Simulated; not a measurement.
# RbBr (Pm-3m): from the cell to its phonons, part 3 of 3

Wanted: phonon frequencies of RbBr (Pm-3m) and what follows from them.

DFT LDA, scalar-relativistic, plane waves, PAW; PAW set soft_1.

So far, highest frequency on the path or at a solved wavevector (cm⁻¹): step 6 (phonons on a q mesh) 130. The relaxed cell has a = 3.968 Å (conventional setting).

## (7) Finite displacements in a supercell

Finite displacements in a 2×2×2 supercell give force constants from forces alone. They are exact at the wavevectors that the supercell holds, where they check the linear-response result.

File input.yaml:

```yaml
crystal:
  lattice:
    - [3.9678063062, 0.0, 0.0]
    - [0.0, 3.9678063062, 0.0]
    - [0.0, 0.0, 3.9678063062]
  atoms:
    - { symbol: Rb, position: [0.0, 0.0, 0.0] }
    - { symbol: Br, position: [0.5, 0.5, 0.5] }
kpoints:
  mp_grid: { grid: [8, 8, 8] }
hamiltonian:
  xc: lda
  pseudopotentials: { kind: paw, paw: { folder: soft_1 }, xc_functional: pbe }
scf:
  occupations: { method: fixed }
output:
  eigenvalues: true
phonons:
  method: fd
  supercell: [2, 2, 2]
  temperatures: { t_max: 1000, t_step: 50 }
  qpath:
    path:
      - [[0.0, 0.0, 0.0], [0.0, 0.5, 0.0], [0.5, 0.5, 0.0], [0.0, 0.0, 0.0], [0.5, 0.5, 0.5], [0.0, 0.5, 0.0]]
      - [[0.5, 0.5, 0.5], [0.5, 0.5, 0.0]]
    npoints: 10
  non_analytic_term:
    high_frequency_dielectric_tensor: [[3.1666, 0.0, 0.0], [0.0, 3.1666, 0.0], [0.0, 0.0, 3.1666]]
    born_effective_charges:
      - { species: Rb, tensor: [[1.2285, 0.0, 0.0], [0.0, 1.2285, 0.0], [0.0, 0.0, 1.2285]] }
      - { species: Br, tensor: [[-1.2285, 0.0, 0.0], [0.0, -1.2285, 0.0], [0.0, 0.0, -1.2285]] }
    source: "zone-centre run at this cell"
```

The run is started by

```bash
$ dft run input.yaml --threads 4 --pin off --max-ram 10240MiB --backend cpu --events-out ev --progress --plain --runs-dir out
```

Numbers of over 12 decimals in the logs are rounded to 6 here.

The program printed:

```text
[...]
Crystal: 16 atoms, lattice volume = 499.737 Å³
Basis set: ecut = 420 eV, 9771 PW (Γ)
Bands: 80, of which v1, the nominal top of the filled ones, is band 64 counted from 1 (63 counted from 0)
Symmetry: 384 space group operations
k-points: 10 of 64
[...]
SCF iter   1: F=—  HF=-46945.221876 eV  |F-HF|=—  |Δ(HF+E_count)|=         —  Δρ=4.41e-8  dr2=8.90e-12  ethr=1.00e-12  ⟨swp⟩=3.0  Hψ=2022  notcnv=0
[...]
SCF iter   2: F=-46945.221876 eV  HF=-46945.221876 eV  |F-HF|=0.00e0  |Δ(HF+E_count)|=  1.46e-11  Δρ=1.71e-8  dr2=1.33e-12  ethr=1.00e-12  ⟨swp⟩=3.0  Hψ=2120  notcnv=0
SCF 1 converged in 2 iterations: F = -46945.221876 eV  dr2 = 1.33e-12
[...]
Symmetry: 6 space group operations
k-points: 13 of 64 (time reversal used)
[...]
SCF iter   1: F=—  HF=-46945.221875 eV  |F-HF|=—  |Δ(HF+E_count)|=         —  Δρ=3.34e-5  dr2=1.33e-5  ethr=1.76e-9  ⟨swp⟩=4.1  Hψ=4435  notcnv=0  defer=107
eigensolver tolerance schedule calibrated: the retry pair's looser diagonalisation under-reported the residual by θ = 0.83 (0.13/decade); ethr = c·dr2/N_el runs at the constant in force after the calibration composes with the one it found (an armed cap, an earlier calibration), c = 5.7e-2
[...]
SCF iter   2: F=—  HF=-46945.221871 eV  |F-HF|=—  |Δ(HF+E_count)|=   4.21e-6  Δρ=1.17e-5  dr2=1.76e-6  ethr=1.76e-9  ⟨swp⟩=2.0  Hψ=1678  notcnv=0  defer=107
[...]
SCF iter   6: F=-46945.221870 eV  HF=-46945.221870 eV  |F-HF|=2.18e-11  |Δ(HF+E_count)|=  7.28e-12  Δρ=2.17e-8  dr2=2.55e-12  ethr=1.00e-12  ⟨swp⟩=6.0  Hψ=4822  notcnv=0
SCF 2 converged in 6 iterations: F = -46945.221870 eV  dr2 = 2.55e-12
[...]
SCF iter   6: F=-46945.221870 eV  HF=-46945.221870 eV  |F-HF|=0.00e0  |Δ(HF+E_count)|=    0.00e0  Δρ=1.52e-8  dr2=1.10e-12  ethr=1.00e-12  ⟨swp⟩=6.0  Hψ=4967  notcnv=0
SCF 3 converged in 6 iterations: F = -46945.221870 eV  dr2 = 1.10e-12
SCF converged after 2 iterations
Free energy (F): -46945.221876 eV
[...]
Internal energy: -46945.221876 eV  (E = F + TS)
E sigma→0 (E₀):  -46945.221876 eV
Fermi energy:    3.515085 eV
[...]
--- Band table (eV; the first three rows and the last of 10) ---
  k-point 0: bands = [... 60 lower, 3.3604, 3.5151, 3.5151, 3.5151, 7.6259, 8.5398, 8.5398, 8.5398, ... 12 higher]
  k-point 1: bands = [... 60 lower, 3.3396, 3.3396, 3.4669, 3.4669, 8.0855, 8.7947, 8.8252, 8.8252, ... 12 higher]
  k-point 2: bands = [... 60 lower, 3.3560, 3.3560, 3.3560, 3.3560, 9.0735, 9.0735, 9.1731, 9.1731, ... 12 higher]
  k-point 9: bands = [... 60 lower, 2.5794, 2.5794, 2.5794, 2.5794, 10.6997, 10.6997, 10.6997, 10.6997, ... 12 higher]
--- Phonons: 2 displaced members + reference (amplitude 0.0025 Å, Σ member SCF iterations 12) ---
  symmetry images taken by strict's conditions (phonons.symmetry_images: auto; settled by no image being taken that strict refuses)
  ASR residual: 2.509e-4 → 0.000e0 eV/Å²; symmetrization residual: 1.588e-5 eV/Å²
  largest component of a force at the reference: 4.8e-29 eV/Å
  ASR residual per site (eV/Å²): 6.05e-6 2.51e-4
  Γ frequencies (cm⁻¹): 0.00 0.00 0.00 88.58 88.58 88.58
[...]
```

The job ended after 22 s (4 threads of Arm Neoverse V1, shared host; peak memory 1.2 GiB).

This step gave:

* atoms in the supercell: 16
* sum-rule residual before enforcement: 2.51e-4 eV/Å²

Interpolated from a 2×2×2 supercell, rough between the solved points, with the LO-TO term (at Γ the limit along the path; where Γ stands inside the path, tables give the limit on arrival). Phonon branches along the path, in cm⁻¹:

| point | branch 1 | branch 2 | branch 3 | branch 4 | branch 5 | branch 6 |
| --- | --- | --- | --- | --- | --- | --- |
| Γ | 0 | 0 | 0 | 89 | 89 | 130 |
| X | 58 | 58 | 65 | 65 | 104 | 105 |
| M | 54 | 59 | 65 | 65 | 105 | 105 |
| Γ | 0 | 0 | 0 | 89 | 89 | 130 |
| R | 80 | 80 | 80 | 92 | 92 | 92 |
| X | 58 | 58 | 65 | 65 | 104 | 105 |
| jump to R | 80 | 80 | 80 | 92 | 92 | 92 |
| M | 54 | 59 | 65 | 65 | 105 | 105 |

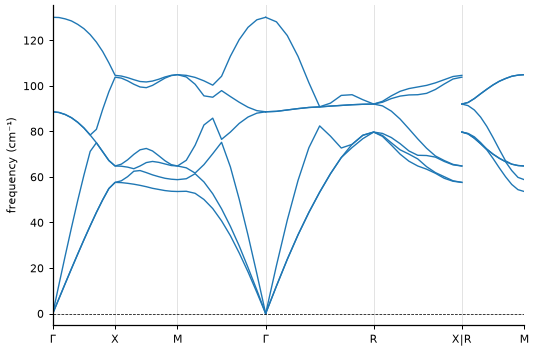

Phonon branches along the path.

Tetrahedra on a 16×16×16 mesh, mean over bins of 1 cm-1. Interpolated from a 2×2×2 supercell, rough between the solved points. Table of phonon density of states by wavenumber; read off at these points:

| wavenumber (cm⁻¹) | phonon density of states (1/cm⁻¹/cell) |
| --- | --- |
| 5.0 | 1.5e-4 |
| 10.0 | 9.0e-4 |
| 15.0 | 0.00225 |
| 20.0 | 0.00450 |
| 25.0 | 0.00734 |
| 30.0 | 0.0114 |
| 35.0 | 0.0168 |
| 40.0 | 0.0240 |
| 45.0 | 0.0339 |
| 50.0 | 0.0494 |
| 55.0 | 0.0918 |
| 60.0 | 0.0836 |
| 65.0 | 0.114 |
| 70.0 | 0.120 |
| 72.5 | 0.136 |
| 75.0 | 0.107 |
| 80.0 | 0.0837 |
| 85.0 | 0.0685 |
| 90.0 | 0.0618 |
| 95.0 | 0.0968 |
| 100.0 | 0.113 |
| 102.5 | 0.149 |
| 105.0 | 0.0405 |
| 110.0 | 0.0190 |
| 115.0 | 0.0136 |
| 120.0 | 0.0101 |
| 125.0 | 0.00661 |
| 130.0 | 3.3e-4 |

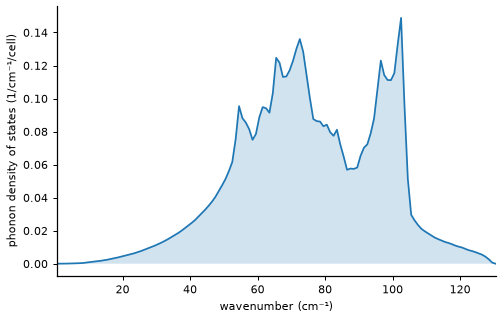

Phonon density of states, plotted against wavenumber.

At Γ the two methods differ by at most 0.0 cm⁻¹.

## (8) Summary of results

```
space group after relaxation (within 0.01 Å)            : Pm-3m
volume per atom                                         : 31.2 Å³
gap on the k-mesh                                       : 4.11 eV
highest optical mode at the zone centre (no LO-TO term) : 88.6 cm⁻¹
top of the zone-centre spectrum with the field          : 130 cm⁻¹
lowest optical zone-centre mode                         : 88.6 cm⁻¹
mean high-frequency dielectric constant                 : 3.17
mean static dielectric constant                         : 6.84
largest Born charge (third of the trace)                : 1.23 e
lowest mode on the q mesh (acoustic modes at Γ apart)   : 32.6 cm⁻¹
highest frequency on the path or at a solved wavevector : 130 cm⁻¹
zero-point energy per atom                              : 14.2 meV
heat capacity at 300 K                                  : 24.6 J/(mol atoms K)
vibrational entropy at 300 K                            : 51.2 J/(mol atoms K)
Debye temperature (second moment)                       : 147 K
imaginary modes on the 4×4×4 q mesh                     : none
```

The structure is a minimum as far as tested: no mode is imaginary at the 10 irreducible wavevectors of the 4×4×4 mesh, and the softest away from the acoustic zeros lies at 33 cm⁻¹. Without the field, the optical modes at Γ form one degenerate level at 89 cm⁻¹. With the macroscopic field of the longitudinal modes the top of the zone-centre spectrum lies at 130 cm⁻¹, against 89 cm⁻¹ without it. Lattice motion raises the mean dielectric constant from 3.167 to 6.836. The strongest infrared line is at 89 cm⁻¹. Finite displacements and linear response differ by 0.0 cm⁻¹ in the highest zone-centre mode. The PAW files were made for PBE and serve the other functionals too. These are harmonic frequencies at zero temperature: anharmonic shifts, linewidths and thermal expansion are left out.

[Logs are printed without paths, hosts, clocks, repeated set-up lines and the standing remarks that a program may print on its own settings, such as how far it seeks lower states.]

[Hosts, paths, dates, database ids (printed as entryN), source tags and the programs' standing remarks are cut or masked in the printed files.]
